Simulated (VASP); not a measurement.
# Atomic motion in the optical modes of InSe

InSe in the hexagonal space group P6̄m2, with a = 4.012 Å and c = 16.855 Å. The arrows show how the atoms move in three of the vibrations at the zone centre; half a period later all arrows turn round. Modes computed with PBEsol in VASP (6 × 6 × 2 k-points), at the computed lattice constants.

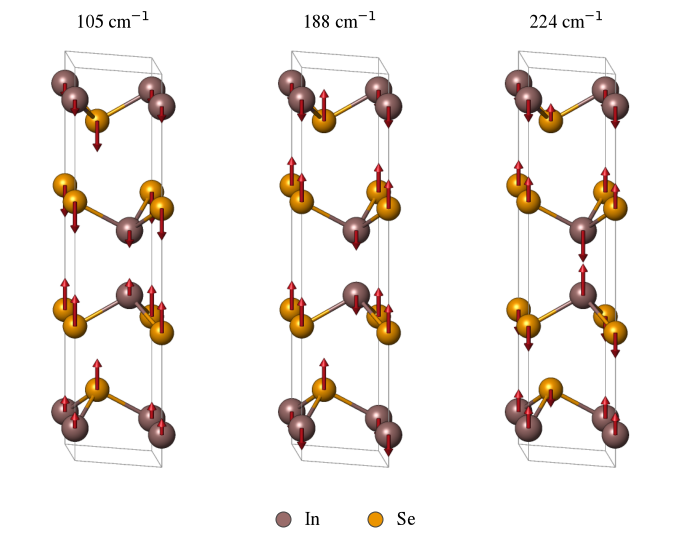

The mode at 105 cm⁻¹: Se has 70 % of the kinetic energy. It absorbs no infrared light. The mode at 188 cm⁻¹: Se has 59 % of the kinetic energy. It absorbs infrared light. The mode at 224 cm⁻¹: In has 70 % of the kinetic energy. It absorbs no infrared light. For polar vibrations these are the transverse frequencies; the longitudinal partner, which the crystal's own electric field lifts, lies higher.

Its layers are held together partly by dispersion forces, which PBEsol leaves out, so spacings and soft modes between them are uncertain.

Measured cost: 17 min on 4 MPI ranks of Intel Xeon 6975P-C (Granite Rapids), shared host (VASP, DFPT phonons and dielectric response, PBEsol, InSe, 8 atoms, k-mesh 6×6×2, cutoff 450 eV).
